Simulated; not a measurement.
## Bi_Si (0) in a 108-atom cell of SiC (P6_3mc)

How does the lattice of SiC (P6_3mc) respond to Bi_Si at charge 0, and which states lie at the filling edge? The model is a cell of 108 host atoms with 1 Si taken out and 1 Bi put in.

Main program and level: unnamed code; plane-wave PAW DFT, r2SCAN; relaxation and single points of a defect supercell.

## Step 1: Starting point

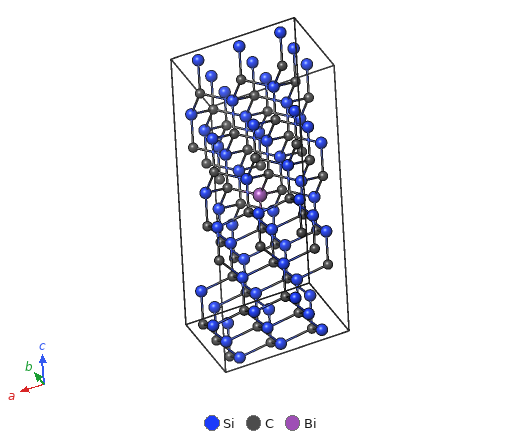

The cell as given, from a free direction (silicon blue, carbon dark grey, bismuth purple). Some periodic images of atoms are drawn too.

The cell holds 108 atoms: 53 Si, 54 C and 1 Bi. Cell: a = 9.236 Å, b = 9.236 Å, c = 15.108 Å, α = 90.0°, β = 90.0°, γ = 120.0°. It derives from SiC (space group P6_3mc). Nearest the centre at fractional (0.667, 0.667, 0.500): Bi101 at 0.00 Å, C71 at 1.89 Å, C107 at 1.89 Å, C59 at 1.89 Å, C104 at 1.89 Å, Si77 at 3.08 Å, Si53 at 3.08 Å, Si5 at 3.08 Å.

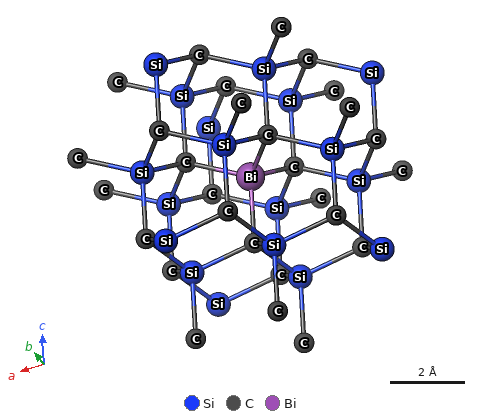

The atoms within 5 Å of the centre.

Known beforehand: the electronic dielectric constant, (7.09, 7.09, 7.35), and the static one, (10.43, 10.43, 10.95), computed on the host (DFPT, PBEsol, on the r2SCAN cell), and a cell off the functional's own equilibrium shifts the ionic part.

The cell's shortest repeat is 9.2 Å.

The total moment is held at 1 μB.

## Step 2: Relaxation, r2SCAN

Random displacements of about 0.05 Å break the site symmetry at the start, so that the relaxation can reach a distorted minimum if there is one. Forces are taken at one point at (¼, ¼, ¼). The electron count is odd, so at least one spin is unpaired; this run locks the moment at 1 μB.

Input file q0_M1.relax/input.yaml:

```yaml
crystal:
  lattice:
    - [9.23599493, 0.0, 0.0]
    - [-4.61799746, 7.99860624, 0.0]
    - [0.0, 0.0, 15.1078644]
  atoms:
    - { symbol: Si, position: [0.11111111, 0.22222222, 0.8329854] }
    - { symbol: Si, position: [0.22222222, 0.11111111, 0.3329854] }
[... 2 atom lines left out ...]
    - { symbol: Si, position: [0.0, 0.0, 0.49972248] }
[... 2 atom lines left out ...]
    - { symbol: C, position: [0.0, 0.0, 0.37436694] }
[... 2 atom lines left out ...]
    - { symbol: C, position: [0.22222222, 0.11111111, 0.54152848] }
[... 2 atom lines left out ...]
    - { symbol: Si, position: [0.22222222, 0.44444444, 0.3329854] }
    - { symbol: Si, position: [0.22222222, 0.44444444, 0.66650102] }
[... 7 atom lines left out ...]
    - { symbol: C, position: [0.22222222, 0.44444444, 0.54152848] }
[... 5 atom lines left out ...]
    - { symbol: Si, position: [0.0, 0.66666667, 0.49972248] }
[... 2 atom lines left out ...]
    - { symbol: C, position: [0.0, 0.66666667, 0.37436694] }
    - { symbol: C, position: [0.11111111, 0.88888889, 0.70799668] }
[... 1 atom line left out ...]
    - { symbol: C, position: [0.22222222, 0.77777778, 0.54152848] }
[... 5 atom lines left out ...]
    - { symbol: Si, position: [0.33333333, 0.0, 0.49972248] }
[... 3 atom lines left out ...]
    - { symbol: C, position: [0.44444444, 0.22222222, 0.70799668] }
[... 1 atom line left out ...]
    - { symbol: C, position: [0.55555556, 0.11111111, 0.54152848] }
[... 2 atom lines left out ...]
    - { symbol: Si, position: [0.55555556, 0.44444444, 0.3329854] }
    - { symbol: Si, position: [0.55555556, 0.44444444, 0.66650102] }
[... 1 atom line left out ...]
    - { symbol: Si, position: [0.33333333, 0.33333333, 0.49972248] }
[... 2 atom lines left out ...]
    - { symbol: C, position: [0.33333333, 0.33333333, 0.37436694] }
    - { symbol: C, position: [0.44444444, 0.55555556, 0.70799668] }
    - { symbol: C, position: [0.55555556, 0.44444444, 0.20799668] }
    - { symbol: C, position: [0.55555556, 0.44444444, 0.54152848] }
[... 2 atom lines left out ...]
    - { symbol: Si, position: [0.55555556, 0.77777778, 0.3329854] }
    - { symbol: Si, position: [0.55555556, 0.77777778, 0.66650102] }
[... 1 atom line left out ...]
    - { symbol: Si, position: [0.33333333, 0.66666667, 0.49972248] }
[... 2 atom lines left out ...]
    - { symbol: C, position: [0.33333333, 0.66666667, 0.37436694] }
    - { symbol: C, position: [0.44444444, 0.88888889, 0.70799668] }
    - { symbol: C, position: [0.55555556, 0.77777778, 0.20799668] }
    - { symbol: C, position: [0.55555556, 0.77777778, 0.54152848] }
[... 2 atom lines left out ...]
    - { symbol: Si, position: [0.88888889, 0.11111111, 0.3329854] }
    - { symbol: Si, position: [0.88888889, 0.11111111, 0.66650102] }
[... 1 atom line left out ...]
    - { symbol: Si, position: [0.66666667, 0.0, 0.49972248] }
[... 2 atom lines left out ...]
    - { symbol: C, position: [0.66666667, 0.0, 0.37436694] }
[... 2 atom lines left out ...]
    - { symbol: C, position: [0.88888889, 0.11111111, 0.54152848] }
[... 2 atom lines left out ...]
    - { symbol: Si, position: [0.88888889, 0.44444444, 0.3329854] }
    - { symbol: Si, position: [0.88888889, 0.44444444, 0.66650102] }
[... 1 atom line left out ...]
    - { symbol: Si, position: [0.66666667, 0.33333333, 0.49972248] }
[... 2 atom lines left out ...]
    - { symbol: C, position: [0.66666667, 0.33333333, 0.37436694] }
    - { symbol: C, position: [0.77777778, 0.55555556, 0.70799668] }
[... 1 atom line left out ...]
    - { symbol: C, position: [0.88888889, 0.44444444, 0.54152848] }
[... 2 atom lines left out ...]
    - { symbol: Si, position: [0.88888889, 0.77777778, 0.3329854] }
    - { symbol: Si, position: [0.88888889, 0.77777778, 0.66650102] }
[... 1 atom line left out ...]
    - { symbol: Bi, position: [0.66666667, 0.66666667, 0.49972248] }
[... 2 atom lines left out ...]
    - { symbol: C, position: [0.66666667, 0.66666667, 0.37436694] }
    - { symbol: C, position: [0.77777778, 0.88888889, 0.70799668] }
    - { symbol: C, position: [0.88888889, 0.77777778, 0.20799668] }
    - { symbol: C, position: [0.88888889, 0.77777778, 0.54152848] }
    - { symbol: C, position: [0.77777778, 0.88888889, 0.04152848] }
  host:
    repeats: [3, 3, 1]
    atoms:
      - { symbol: Si, position: [0.33333333, 0.66666667, 0.8329854] }
      - { symbol: Si, position: [0.66666667, 0.33333333, 0.3329854] }
      # ... 10 more atoms of the perfect host
basis:
  ecutwfc: 500
  xc_grid: 2
hamiltonian:
  xc: r2scan
  pseudopotentials: { kind: paw, paw: { folder: soft_1 } }
kpoints:
  mp_grid: { grid: [1, 1, 1], shift: [0.25, 0.25, 0.25] }
magnetization:
  spin_polarized: true
  initial_magnetization: 1
  spin_locking: { lock_magnetization: hard }
scf:
  occupations: { method: fixed }
  max_iter: 80
output:
  forces: true
  charged_corrections:
    epsilon: [7.09, 7.09, 7.35]
    static_epsilon: [10.43, 10.43, 10.95]
    defect_position: [0.666667, 0.666667, 0.499722]
relax:
  f_tol: 0.02
  max_steps: 80
  random_displacement: { amplitude: 0.05, seed: 598 }
checkpoint:
  write: "../q0_M1.relax.run"
  compress: false
  write_wavefunctions: true
  write_every: 100000
```

Run with:

```sh
$ dft run input.yaml --threads 4 --pin off --max-ram 15073MiB --backend cpu --events-out ev --progress --plain --runs-dir out
```

Numbers of over 12 decimals in the logs are rounded to 6 here.

Log:

```text
[... repeated set-up lines and file paths are left out, and long positions are rounded to six places ...]
Warning: This run holds its total moment fixed (magnetization.spin_locking.lock_magnetization: hard) and mixes its density by anderson or broyden (scf.mixing.algorithm, typed or taken by auto). [...]
Engine: dft, aarch64-unknown-linux-gnu
Pseudopotentials: kind: paw
Pseudopotential: Si, paw, valence charge 4, recommended cutoff 500 eV (meta_gga), soft_1/Si.paw
Pseudopotential: C, paw, valence charge 4, recommended cutoff 500 eV (meta_gga), soft_1/C.paw
Pseudopotential: Bi, paw, valence charge 15, recommended cutoff 500 eV (meta_gga), soft_1/Bi.paw
Functional definition: r2SCAN
  parameter k0 = 0.174
  parameter k1 = 0.065
  parameter a1 = 4.9479
  exchange = r2scan_x(k0 = k0, k1 = k1, a1 = a1)
  correlation = r2scan_c
Crystal: 108 atoms, lattice volume = 1116.095 Å³
Basis set: ecut = 500 eV, 28399 PW (Γ), exchange–correlation on 144×144×240 points (8 copies of the dense FFT grid, shifted against one another)
Bands: 330, of which v1, the nominal top of the filled ones, is band 222 counted from 1 (221 counted from 0)
Symmetry: 1 space group operations
k-points: 1
Non-local potential: Si, projectors of the file, l = 0: 2, l = 1: 2, l = 2: 1
Non-local potential: C, projectors of the file, l = 0: 2, l = 1: 2, l = 2: 1
Non-local potential: Bi, projectors of the file, l = 0: 2, l = 1: 2, l = 2: 2, l = 3: 1
PAW form: soft (Blöchl's): semilocal exchange-correlation on the pseudo side does not see the compensation charge
PAW frozen core: Si, regenerated for the run's functional (the file was generated under x = pbe(κ = 0.804, μ = 0.219515), c = pbe(β = 0.066725))
PAW frozen core: C, regenerated for the run's functional (the file was generated under x = pbe(κ = 0.804, μ = 0.219515), c = pbe(β = 0.066725))
PAW frozen core: Bi, regenerated for the run's functional (the file was generated under x = pbe(κ = 0.804, μ = 0.219515), c = pbe(β = 0.066725))
PAW one-centre angular grid: Si, 302 points (default); XC on 160 Gauss nodes
PAW one-centre angular grid: C, 302 points (default); XC on 219 of its mesh's 2255 points in the sphere
PAW one-centre angular grid: Bi, 590 points (default); XC on 160 Gauss nodes
Initial density: superposition of atomic densities (chi_scale 0.1, normalization cell)
Starting moments: Σ|m| = 1 μB on 108 of 108 sites
Initial wavefunctions: pseudopotential atomic-orbital guess
Functional: x = r2scan, c = r2scan; τ floored in thin density (d = 2e-4 eV/Å³)
SCF iter   1: F=—  HF=-59970.061765 eV  |F-HF|=—  |Δ(HF+E_count)|=         —  Δρ=7.26e-2 (↑7.20e-2 ↓7.26e-2)  dr2=2.89e2  dr2_τ=7.60e0  dr2_m=3.58e-3  M=1.000 μB ∫|m|=1.001 μB  β_m=1.20  ethr=3.10e-3  ⟨swp⟩=5.0  Hψ=2244  notcnv=0  defer=208
preconditioner: auto → Resta (q_TF=auto, 2.339 Å⁻¹)  ε∞=3.8  [insulator: Δε(μ)=0.029 eV  Ē_g=13.783 eV  n_scr=244 (ndim 8)  ℏωp=23.1 eV  f_vac=0.000  ε∞_Penn≈3.8]
spin=Collinear: Resta preconditioning applied to the charge; magnetization (m = ρ↑ − ρ↓) channel mixes plain (no charge-response kernel on spin).
SCF iter   2: F=—  HF=-59912.677962 eV  |F-HF|=—  |Δ(HF+E_count)|=    5.74e1  Δρ=4.20e-2 (↑4.20e-2 ↓4.20e-2)  dr2=9.45e1  dr2_τ=3.93e-1  dr2_m=3.44e-4  M=1.000 μB ∫|m|=1.091 μB  β_m=1.20  ethr=3.10e-3  ⟨swp⟩=3.0  Hψ=1123  notcnv=0  defer=212  κ⁻¹=1.0e0(r=1)
SCF iter   3: F=—  HF=-59894.836197 eV  |F-HF|=—  |Δ(HF+E_count)|=    1.78e1  Δρ=1.57e-2 (↑1.57e-2 ↓1.57e-2)  dr2=7.75e0  dr2_τ=3.48e-2  dr2_m=1.20e-4  M=1.000 μB ∫|m|=1.171 μB  β_m=1.20  ethr=3.10e-3  ⟨swp⟩=3.0  Hψ=1016  notcnv=0  defer=212  κ⁻¹=6.2e-2(r=2)
SCF iter   4: F=—  HF=-59895.554934 eV  |F-HF|=—  |Δ(HF+E_count)|=   7.19e-1  Δρ=1.04e-2 (↑1.04e-2 ↓1.04e-2)  dr2=2.73e0  dr2_τ=1.49e-2  dr2_m=4.22e-5  M=1.000 μB ∫|m|=1.161 μB  β_m=1.20  ethr=1.75e-3  ⟨swp⟩=3.0  Hψ=949  notcnv=0  defer=212  κ⁻¹=3.4e-3(r=3)
SCF iter   5: F=—  HF=-59896.007768 eV  |F-HF|=—  |Δ(HF+E_count)|=   4.53e-1  Δρ=1.13e-3 (↑1.13e-3 ↓1.09e-3)  dr2=4.18e-2  dr2_τ=8.82e-4  dr2_m=1.26e-4  M=1.000 μB ∫|m|=1.139 μB  β_m=1.20  ethr=6.17e-4  ⟨swp⟩=3.0  Hψ=900  notcnv=0  defer=212  κ⁻¹=9.0e-5(r=4)
SCF iter   6: F=—  HF=-59896.013044 eV  |F-HF|=—  |Δ(HF+E_count)|=   5.28e-3  Δρ=6.84e-4 (↑6.45e-4 ↓6.84e-4)  dr2=1.36e-2  dr2_τ=1.39e-4  dr2_m=3.44e-5  M=1.000 μB ∫|m|=1.143 μB  β_m=1.20  ethr=9.43e-6  ⟨swp⟩=2.5  Hψ=837  notcnv=0  defer=213  κ⁻¹=3.8e-5(r=5)
SCF iter   7: F=—  HF=-59896.014836 eV  |F-HF|=—  |Δ(HF+E_count)|=   1.79e-3  Δρ=4.10e-4 (↑4.10e-4 ↓4.10e-4)  dr2=4.73e-3  dr2_τ=2.65e-5  dr2_m=1.97e-6  M=1.000 μB ∫|m|=1.144 μB  β_m=1.20  ethr=3.06e-6  ⟨swp⟩=3.0  Hψ=899  notcnv=0  defer=213  κ⁻¹=8.8e-6(r=6)
SCF iter   8: F=—  HF=-59896.015896 eV  |F-HF|=—  |Δ(HF+E_count)|=   1.06e-3  Δρ=1.18e-4 (↑1.11e-4 ↓1.18e-4)  dr2=4.35e-4  dr2_τ=4.99e-6  dr2_m=3.80e-6  M=1.000 μB ∫|m|=1.142 μB  β_m=1.20  ethr=1.07e-6  ⟨swp⟩=2.5  Hψ=1102  notcnv=0  defer=213  κ⁻¹=2.2e-6(r=7)
SCF iter   9: F=—  HF=-59896.016081 eV  |F-HF|=—  |Δ(HF+E_count)|=   1.85e-4  Δρ=5.20e-5 (↑5.20e-5 ↓5.17e-5)  dr2=1.13e-4  dr2_τ=4.86e-7  dr2_m=1.76e-7  M=1.000 μB ∫|m|=1.142 μB  β_m=1.20  ethr=9.82e-8  ⟨swp⟩=2.5  Hψ=905  notcnv=0  defer=213  κ⁻¹=4.8e-7(r=8)
[...]
relax step   2: F+E_penalty+E_count = -59902.31581861 eV  Δ(F+E_penalty+E_count) = -6.300e0 eV  max|allowed force component| = 1.567e0 eV/Å  Δτ_max = 0.1939 Å  (8 SCF iters, dr2 threshold 1.00e-4 eV, accepted)
relax step   3: F+E_penalty+E_count = -59903.42451210 eV  Δ(F+E_penalty+E_count) = -1.109e0 eV  max|allowed force component| = 2.523e-1 eV/Å  Δτ_max = 0.0657 Å  (7 SCF iters, dr2 threshold 1.00e-4 eV, accepted)
relax step   4: F+E_penalty+E_count = -59903.43815755 eV  Δ(F+E_penalty+E_count) = -1.365e-2 eV  max|allowed force component| = 5.067e-2 eV/Å  Δτ_max = 0.0167 Å  (7 SCF iters, dr2 threshold 3.98e-6 eV, accepted)
[...]
relax step   5: F+E_penalty+E_count = -59903.43888304 eV  Δ(F+E_penalty+E_count) = -7.255e-4 eV  max|allowed force component| = 1.365e-2 eV/Å  Δτ_max = 0.0049 Å  (9 SCF iters, accepted)
NSCF: frozen V_eff on 1 k-points
the band table was solved once a step of the walk had ended and its energy, with any forces and stress, was formed, with the checks that follow a solve (3497 applications of the Hamiltonian). They found nothing against the state; [...]
iter 1 solved again at ethr=1.26e-12 eV; its pass at ethr=3.10e-3 eV (dr2=5.56e-9 eV) is discarded
SCF iter   1: F=—  HF=-59903.438883 eV  |F-HF|=—  |Δ(HF+E_count)|=         —  Δρ=3.66e-7 (↑3.59e-7 ↓3.66e-7)  dr2=5.52e-9  dr2_τ=2.14e-11  dr2_m=7.63e-11  M=1.000 μB ∫|m|=1.145 μB  β_m=1.20  ethr=1.26e-12  ⟨swp⟩=2.0  Hψ=2133  notcnv=0
SCF iter   2: F=-59903.438883 eV  HF=-59903.438883 eV  |F-HF|=6.98e-10  |Δ(HF+E_count)|=  4.66e-10  Δρ=2.72e-7 (↑2.62e-7 ↓2.72e-7)  dr2=2.67e-9  dr2_τ=1.14e-11  dr2_m=7.49e-12  M=1.000 μB ∫|m|=1.145 μB  ethr=1.25e-12  ⟨swp⟩=2.0  Hψ=1099  notcnv=0
SCF 6 converged in 2 iterations: F = -59903.438883 eV  dr2 = 2.67e-9
NSCF: frozen V_eff on 1 k-points
the band table was solved once a step of the walk had ended and its energy, with any forces and stress, was formed, with the checks that follow a solve (2116 applications of the Hamiltonian). They found nothing against the state; [...]
SCF converged after 2 iterations
Stability not checked: this state was not tested for a lower state beside it, because the mixer in use, unlike msr1, does not test its closes by its own steps (another_mixer; see scf.mixing.algorithm and scf.lower_state_search)
Magnetization: 1.0000 μB (222.0000 up, 221.0000 down)
Absolute magnetization: 1.1494 μB (∫|ρ↑−ρ↓|, with the PAW one-centre terms)
Spin contamination: 0.0008 ħ² per cell (⟨S²⟩ above its minimum at these occupations)
Per-site moments (μB) at R_I (Å): [(0.00138719, 0.775605), (0.00237275, 0.776047), (0.00404739, 0.774574), [... 105 left out ...]
Free energy (F): -59903.438883 eV
Harris-Foulkes:  -59903.438883 eV  (|F-HF|=6.98e-10)
Internal energy: -59903.438883 eV  (E = F + TS)
E sigma→0 (E₀):  -59903.438883 eV
Fermi energy:    12.350585 (↑ 12.350585, ↓ 9.359361) eV
--- Per-component energies (eV) ---
  E_band       = 1325.121635
  E_kinetic    = 7443.456114
  E_local      = -6735.541152  (includes V_loc(G=0)·N_el)
  E_nonlocal   = 2773.764749
  E_hartree    = 2406.985887
  E_xc         = -5570.303869
  E_vxc        = -6458.716862  (∫ρ·V_xc dr)
  E_paw        = -43650.641223  (= ΣΔE_a)
  E_vpaw       = -815.015353  (= ΣTr[D̂ρ^β])
  E_aug_tail   = 0.000917  (compensation charges beyond the density's cutoff)
  E_vtau       = 303.201525  (kinetic-family band-sum trace: ∫τ·v_τ [+ j·A + Jᵃ·Aᵃ] dr)
  E_ewald      = -16566.646924
  E_core_change = -4.513382  (= ΣΔE_core)
  E_smearing   = -0.000000  (= −TS)
  E_closure    = -0.000000  (closes the sum)
  Σ components = -59903.438883   (vs F -59903.438883, Δ=0.00e0)
--- Forces (eV/Å), atoms counted from 1 ---
  atom   1  Si     0.00079716     0.00020302    -0.00134316
  atom   2  Si     0.00300790    -0.00032329     0.00205856
  [... 2 atoms left out ...]
  atom   5  Si    -0.00463992    -0.00305129    -0.00224156
  [... 47 atoms left out ...]
  atom  53  Si    -0.00246156     0.00258957    -0.00486033
  [... 5 atoms left out ...]
  atom  59  C     -0.00131601     0.00868076    -0.00305904
  [... 5 atoms left out ...]
  atom  65  Si    -0.00376677     0.00482569    -0.00505402
  [... 5 atoms left out ...]
  atom  71  C     -0.00062508     0.00305720    -0.00109648
  [... 5 atoms left out ...]
  atom  77  Si    -0.00375541    -0.00450032    -0.00604452
  [... 11 atoms left out ...]
  atom  89  Si     0.00531424    -0.00380831    -0.00656609
  [... 11 atoms left out ...]
  atom 101  Bi     0.00401560    -0.00078770    -0.01409284
  [... 2 atoms left out ...]
  atom 104  C      0.00157711     0.00357231    -0.00411095
  [... 2 atoms left out ...]
  atom 107  C     -0.01112488    -0.00275906    -0.00411696
  [... 1 atom left out ...]
  max |Σ_I F_I| component: 4.79e-2 eV/Å
--- Band table (eV) ---
  k-point 0 ↑: bands = ["-14.0617", "-14.0469", "-14.0462", "-13.8730", [... 322 left out ...] "18.3517", "18.3675", "18.4151", "18.4327"]
  k-point 0 ↓: bands = ["-14.0595", "-14.0436", "-14.0401", "-13.8680", [... 322 left out ...] "18.3705", "18.3851", "18.4345", "18.4541"]
--- Relaxed structure (5 steps of the walk, 5 accepted, 0 SCFs on fresh bases) ---
  F+E_penalty+E_count = -59903.43888304 eV   max|allowed force component| = 1.365e-2 eV/Å
  atoms:
    - { symbol: Si, position: [0.111853, 0.220743, 0.832978] }
    - { symbol: Si, position: [0.221738, 0.111925, 0.331944] }
    [... 2 atoms left out ...]
    - { symbol: Si, position: [0.005385, 0.006635, 0.499390] }
    [... 47 atoms left out ...]
    - { symbol: Si, position: [0.326517, 0.327792, 0.499422] }
    [... 5 atoms left out ...]
    - { symbol: C, position: [0.539390, 0.414830, 0.547592] }
    [... 5 atoms left out ...]
    - { symbol: Si, position: [0.327761, 0.666995, 0.499676] }
    [... 5 atoms left out ...]
    - { symbol: C, position: [0.542308, 0.791094, 0.547462] }
    [... 5 atoms left out ...]
    - { symbol: Si, position: [0.666310, 0.005649, 0.499697] }
    [... 11 atoms left out ...]
    - { symbol: Si, position: [0.665390, 0.327000, 0.499885] }
    [... 11 atoms left out ...]
    - { symbol: Bi, position: [0.666727, 0.666109, 0.499297] }
    [... 2 atoms left out ...]
    - { symbol: C, position: [0.665791, 0.667977, 0.357656] }
    [... 2 atoms left out ...]
    - { symbol: C, position: [0.918044, 0.793583, 0.547516] }
    [... 1 atom left out ...]
```

The job ended after 7.6 min (4 threads of Arm Neoverse V1, shared host; peak memory 5.4 GiB; 30 min of CPU time).

The steps of the relaxation:

| step | energy less that of the first step (eV) | largest force component (eV/Å) |
| --- | --- | --- |
| 1 | 0.0000 | 8.8356 |
| 2 | -6.2997 | 1.5673 |
| 3 | -7.4084 | 0.2523 |
| 4 | -7.4221 | 0.0507 |
| 5 | -7.4228 | 0.0137 |

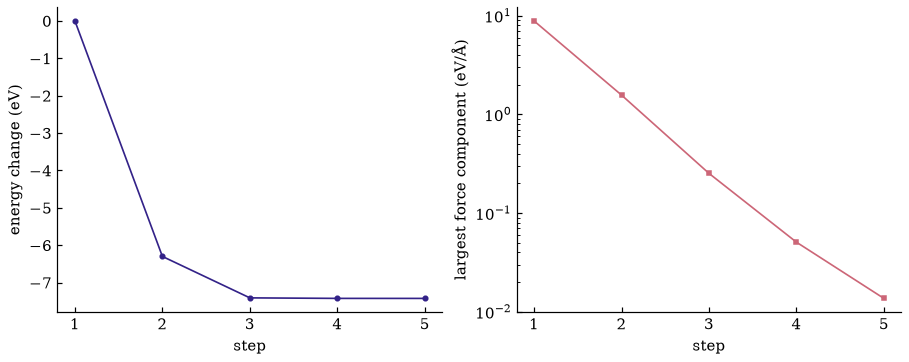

Energy and largest force along the relaxation.

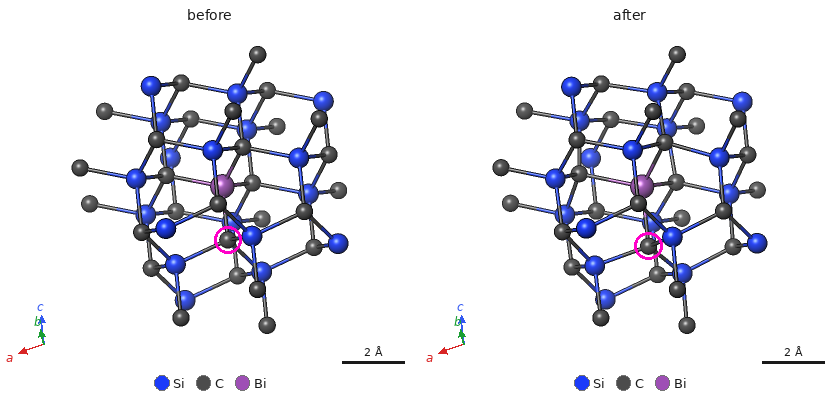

Before and after: the atoms that start within 5 Å of the centre. C104, which moves most, is ringed if it is among them.

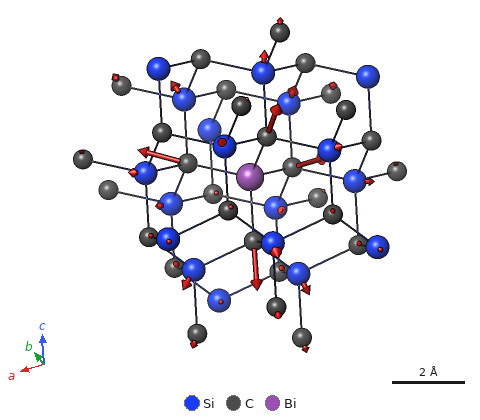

Displacements in the relaxation from the typed sites near the centre, exaggerated, the mean shift taken out; the longest in the cell stands for 0.25 Å.

The atoms that moved most (Å, from the sites as typed, ahead of the random displacement, the mean shift of all atoms taken out):

| atom | dx | dy | dz | length |
| --- | --- | --- | --- | --- |
| C104 | -0.017 | 0.013 | -0.252 | 0.253 |
| C59 | -0.015 | -0.234 | 0.092 | 0.252 |
| C107 | 0.194 | 0.129 | 0.091 | 0.250 |
| C71 | -0.186 | 0.109 | 0.090 | 0.234 |
| Si62 | -0.051 | 0.032 | -0.073 | 0.094 |
| Si51 | 0.005 | -0.044 | 0.074 | 0.087 |
| Si99 | 0.040 | 0.017 | 0.074 | 0.086 |
| Si98 | 0.022 | 0.035 | -0.073 | 0.084 |

The largest force component ends at 0.0137 eV/Å, within the tolerance of 0.02 eV/Å. The energy fell by 7.42 eV, counted from the randomly displaced start.

Neighbours of Bi101 at the end:

| atom | distance (Å) |
| --- | --- |
| C71 | 2.123 |
| C107 | 2.138 |
| C59 | 2.138 |
| C104 | 2.140 |
| Si89 | 3.126 |
| Si29 | 3.126 |
| Si53 | 3.133 |
| Si65 | 3.135 |
| Si5 | 3.137 |
| Si77 | 3.138 |
| Si50 | 3.155 |
| Si98 | 3.159 |
| Si63 | 3.163 |
| Si62 | 3.173 |
| Si51 | 3.173 |
| Si99 | 3.174 |

(Continued in part 2 of 2.)

[Logs are printed without paths, hosts, clocks, repeated set-up lines and the standing remarks that a program may print on its own settings, such as how far it seeks lower states.]

[Hosts, paths, dates, database ids (printed as entryN), source tags and the programs' standing remarks are cut or masked in the printed files.]

[A defect's name tells the site on which it was built; relaxed atoms can leave that site.]

[For some hosts the program warned that the k-mesh of the response run may be too coarse for force constants and the static dielectric constant; such warnings are not shown here.]
